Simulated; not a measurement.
**Single-point calculation of LaAl**

LaAl (Cmcm, 8 atoms in the cell), computed with DFT PBEsol, scalar-relativistic, plane waves, PAW, no spin polarisation.

The structure derives from a Materials Project entry. Figures and captions count atoms from 1; the log counts them from 0 in places.

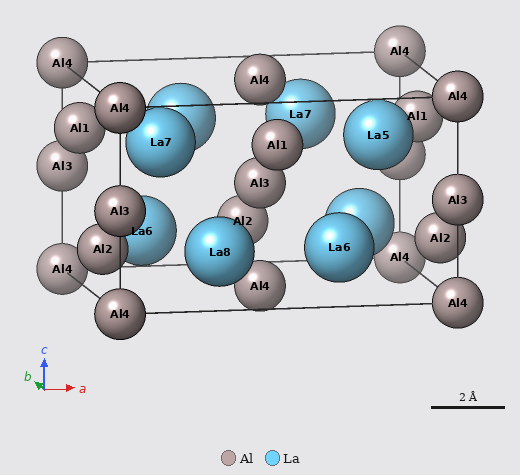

**Figure 1.** The structure (spheres-only view of the cell 2 times as large as that of the calculation, set on its symmetry axes, seen slightly off an axis; atoms are numbered from 1 in the order of the input). An atom can appear more than once, as a periodic image.

## Key numbers

- outcome: converged
- space group (tolerance 0.01 Å): Cmcm (63)
- electrons treated: 56
- free energy: −26746.4928 eV
- Fermi energy: 9.780 eV
- gap on the k-point mesh: none (metallic)
- pressure: −2.60 GPa
- largest force (length of the vector): 0.113 eV/Å
- hardware: 8 threads of Intel Xeon (Granite Rapids), 32 GiB of memory available, shared host
- wall time: 1 s (CPU time 6.6 s)
- peak memory: 0.9 GiB

## Input
```yaml
crystal:
  lattice:
    - [4.75145416, -3.91025706, 0.0]
    - [4.75145416, 3.91025706, 0.0]
    - [0.0, 0.0, 5.76135591]
  atoms:
    - { symbol: Al, position: [0.30168475, 0.69831525, 0.75] }
    - { symbol: Al, position: [0.69831525, 0.30168475, 0.25] }
    - { symbol: Al, position: [0.0, 0.0, 0.5] }
    - { symbol: Al, position: [0.0, 0.0, 0.0] }
    - { symbol: La, position: [0.48689909, 0.15832602, 0.75] }
    - { symbol: La, position: [0.51310091, 0.84167398, 0.25] }
    - { symbol: La, position: [0.84167398, 0.51310091, 0.75] }
    - { symbol: La, position: [0.15832602, 0.48689909, 0.25] }
basis:
  ecutwfc: 420
kpoints:
  mp_grid: { grid: [4, 4, 4] }
hamiltonian:
  xc: pbesol
scf:
  occupations: { method: gaussian, width: 0.1 }
output:
  forces: true
  stress: true
  eigenvalues: true
```

Launch command:
```bash
dft run input.yaml --threads 8 --pin off --max-ram 14336MiB --backend cpu --events-out ev --progress --plain --runs-dir out
```

## What the program printed
```
Engine: dft, x86_64-unknown-linux-gnu
Pseudopotentials: kind: paw
Pseudopotential: Al, paw, valence charge 3, recommended cutoff 420 eV (normal), Al.paw
Pseudopotential: La, paw, valence charge 11, recommended cutoff 420 eV (normal), La.paw
Functional definition: PBEsol
  exchange = pbesol_x
  correlation = pbesol_c
Crystal: 8 atoms, lattice volume = 214.085 Å³
Basis set: ecut = 420 eV, 4209 PW (Γ), exchange–correlation on 90×90×80 points (8 copies of the dense FFT grid, shifted against one another)
Bands: 36, of which v1, the nominal top of the filled ones, is band 28 counted from 1 (27 counted from 0)
Symmetry: 8 space group operations
Space group: Cmcm (ITA 63), of the structure as read, at distance tolerance 6.0e-5 Å
k-points: 21 of 64
Non-local potential: Al, projectors of the file, l = 0: 2, l = 1: 2, l = 2: 1
Non-local potential: La, projectors of the file, l = 0: 3, l = 1: 2, l = 2: 2, l = 3: 3
PAW form: soft (Blöchl's): semilocal exchange-correlation on the pseudo side does not see the compensation charge
PAW frozen core: Al, regenerated for the run's functional, and the local potential with it (the file was generated under x = pbe(κ = 0.804, μ = 0.2195149727645171), c = pbe(β = 0.06672455060314922))
PAW frozen core: La, regenerated for the run's functional, and the local potential with it (the file was generated under x = pbe(κ = 0.804, μ = 0.2195149727645171), c = pbe(β = 0.06672455060314922))
PAW one-centre angular grid: Al, 110 points (default); XC on 64 Gauss nodes
PAW one-centre angular grid: La, 590 points (default); XC on 64 Gauss nodes
Initial density: superposition of atomic densities (neutral atoms: chi_scale 0, normalization atom), corrected by the library's trained network
Initial wavefunctions: pseudopotential atomic-orbital guess
Functional: x = pbesol(κ = 0.804, μ = 0.12345679012345678), c = pbesol(β = 0.046)
SCF iter   1: F=—  HF=-26746.498063 eV  |F-HF|=—  |Δ(HF+E_count)|=         —  Δρ=2.69e-3  dr2=1.14e-2  ethr=1.77e-3  ⟨swp⟩=5.9  Hψ=3754  notcnv=0
preconditioner: auto → Kerker (q_TF=auto, 2.182 Å⁻¹)  [metal: Δε(μ)=0.026 eV  Ē_g=10.308 eV  σ=0.100 eV  W_gap=0.14  n_scr=36 (ndim 8)  ℏωp=17.6 eV  f_vac=0.000  D(μ)=3.57/eV (n_scr^D=22)]
SCF iter   2: F=—  HF=-26746.492934 eV  |F-HF|=—  |Δ(HF+E_count)|=   5.13e-3  Δρ=1.57e-3  dr2=4.24e-3  ethr=2.03e-5  ⟨swp⟩=2.0  Hψ=1319  notcnv=0  defer=6
SCF iter   3: F=—  HF=-26746.492874 eV  |F-HF|=—  |Δ(HF+E_count)|=   6.02e-5  Δρ=2.14e-4  dr2=1.26e-4  ethr=7.57e-6  ⟨swp⟩=2.2  Hψ=1047  notcnv=0  defer=6
SCF iter   4: F=—  HF=-26746.492862 eV  |F-HF|=—  |Δ(HF+E_count)|=   1.20e-5  Δρ=7.21e-5  dr2=1.66e-5  ethr=2.25e-7  ⟨swp⟩=2.2  Hψ=896  notcnv=0  defer=6
SCF iter   5: F=—  HF=-26746.492781 eV  |F-HF|=—  |Δ(HF+E_count)|=   8.05e-5  Δρ=1.25e-5  dr2=6.73e-7  ethr=2.96e-8  ⟨swp⟩=2.1  Hψ=912  notcnv=0  defer=6
SCF iter   6: F=-26746.492781 eV  HF=-26746.492781 eV  |F-HF|=8.30e-9  |Δ(HF+E_count)|=   5.20e-8  Δρ=2.78e-6  dr2=2.20e-8  ethr=1.79e-10  ⟨swp⟩=13.3  Hψ=4062  notcnv=0
SCF 1 converged in 6 iterations: F = -26746.492781 eV  dr2 = 2.20e-8
  greatest PAW one-centre occupation: 0.973 electrons in one spin orbital (limit 2), on the La atom at site 7 (counted from 0), in its partial waves of l = 0
```

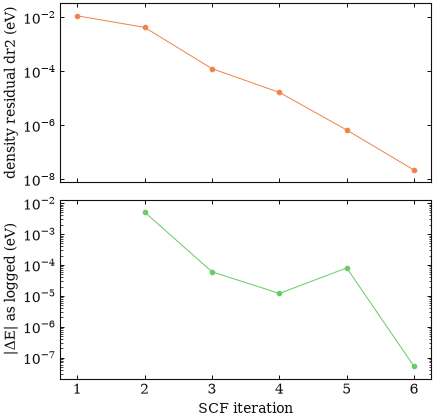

**Figure 2.** Convergence of the self-consistent field: density residual dr2 and size of the energy change against the SCF iteration. The residual falls at every step.

```
SCF converged after 6 iterations
Free energy (F): -26746.492781 eV
Harris-Foulkes:  -26746.492781 eV  (|F-HF|=8.30e-9)
Internal energy: -26746.474944 eV  (E = F + TS)
E sigma→0 (E₀):  -26746.483863 eV
Entropy (-TS):   -0.017837 eV (-2.230 meV/atom)
Fermi energy:    9.780253 eV
--- Per-component energies (eV) ---
  E_band       = -165.542933
  E_kinetic    = 856.964914
  E_local      = -1513.811250  (includes V_loc(G=0)·N_el)
  E_nonlocal   = 428.993156
  E_hartree    = 519.207176
  E_xc         = -708.636230
  E_vxc        = -702.563204  (∫ρ·V_xc dr)
  E_paw        = -23133.206727  (= ΣΔE_a)
  E_vpaw       = -273.542799  (= ΣTr[D̂ρ^β])
  E_aug_tail   = -0.000010  (compensation charges beyond the density's cutoff)
  E_ewald      = -3196.740567
  E_core_change = 0.754594  (= ΣΔE_core)
  E_smearing   = -0.017837  (= −TS)
  E_closure    = 0.000000  (closes the sum)
  Σ components = -26746.492781   (vs F -26746.492781, Δ=0.00e0)
--- Forces (eV/Å), atoms counted from 1 ---
  atom   1  Al     0.00000000    -0.11289418    -0.00000000
  atom   2  Al    -0.00000000     0.11289418     0.00000000
  atom   3  Al     0.00000000     0.00000000     0.00000000
  atom   4  Al    -0.00000000     0.00000000     0.00000000
  atom   5  La     0.01226696     0.01356720    -0.00000000
  atom   6  La    -0.01226696    -0.01356720     0.00000000
  atom   7  La    -0.01226696     0.01356720     0.00000000
  atom   8  La     0.01226696    -0.01356720    -0.00000000
  max |Σ_I F_I| component: 2.78e-17 eV/Å
--- Stress (GPa, compression-positive) ---
       -2.666642      -0.000000       0.000000
       -0.000000      -2.965933       0.000000
        0.000000       0.000000      -2.167936
  P = ⅓ Tr σ = -2.6002 GPa (-26.002 kbar)
--- Band table (eV; the first three rows and the last of 21) ---
  k-point 0: bands = ["-23.0167", "-22.8474", "-22.8154", "-22.7363", "-7.3078", "-7.2330", "-7.0911", "-6.8858", "-6.7154", "-6.6044", "-6.5608", "-6.2923", "-6.2572", "-6.2543", "-6.1843", "-6.1086", "2.4591", "4.6438", "5.5372", "7.2351", "7.5130", "8.0103", "8.2321", "8.3828", "8.4358", "8.7790", "8.8621", "9.2191", "9.2977", "10.6406", "10.8813", "10.9481", "11.1646", "11.1800", "11.1980", "11.2020"]
  k-point 1: bands = ["-22.9878", "-22.8455", "-22.8311", "-22.7526", "-7.2984", "-7.2346", "-7.0345", "-6.9548", "-6.8337", "-6.5384", "-6.5330", "-6.3384", "-6.2653", "-6.2423", "-6.1527", "-6.0708", "2.7705", "4.3713", "5.7063", "6.0815", "7.6096", "8.1488", "8.4628", "8.4928", "8.6634", "9.1923", "9.4965", "9.5388", "9.7679", "10.3461", "10.5808", "10.7738", "10.8639", "10.9420", "11.0857", "11.2115"]
  k-point 2: bands = ["-22.9173", "-22.9173", "-22.7919", "-22.7919", "-7.2589", "-7.2589", "-7.0451", "-7.0451", "-6.6419", "-6.6419", "-6.4319", "-6.4319", "-6.3630", "-6.3630", "-6.0079", "-6.0079", "3.5560", "3.5560", "5.7521", "5.7521", "7.9064", "7.9064", "8.5362", "8.5362", "9.3332", "9.3332", "9.3923", "9.3923", "10.3424", "10.3424", "10.4446", "10.4446", "10.7901", "10.7901", "11.2486", "11.2486"]
  k-point 20: bands = ["-22.8968", "-22.8968", "-22.8126", "-22.8126", "-7.3579", "-7.3579", "-6.9647", "-6.9647", "-6.7797", "-6.7797", "-6.3026", "-6.3026", "-6.2445", "-6.2445", "-6.1039", "-6.1039", "3.7820", "3.7820", "6.6400", "6.6400", "7.2856", "7.2856", "8.1452", "8.1452", "9.4087", "9.4087", "9.6164", "9.6164", "9.9547", "9.9547", "10.3862", "10.3862", "10.4150", "10.4150", "10.7867", "10.7867"]
```

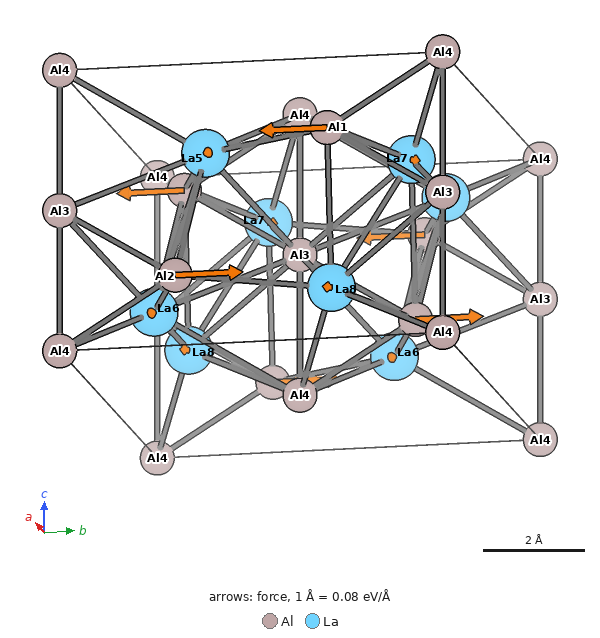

**Figure 3.** Forces on the atoms as orange arrows (ball-and-stick view of the cell 2 times as large as that of the calculation, set on its symmetry axes, seen at an oblique angle; atoms are numbered from 1 in the order of the input). The largest act on Al1, Al2 (0.11 eV/Å). The geometry is not a stationary point of this energy.

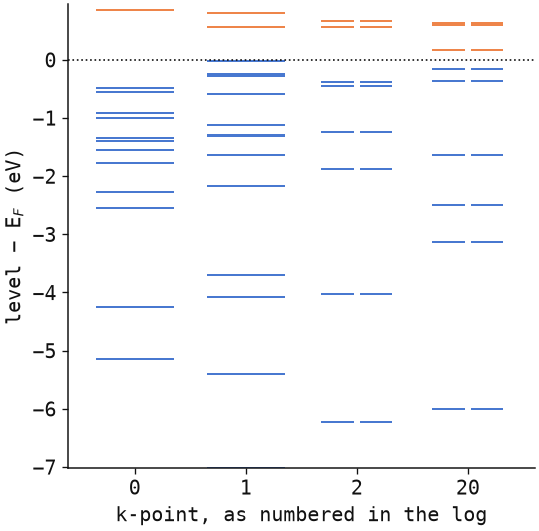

**Figure 4.** Kohn–Sham levels near the Fermi level (dotted) at the few k-points that the log prints; levels within 0.02 eV of each other stand side by side. The system is metallic on the full mesh.
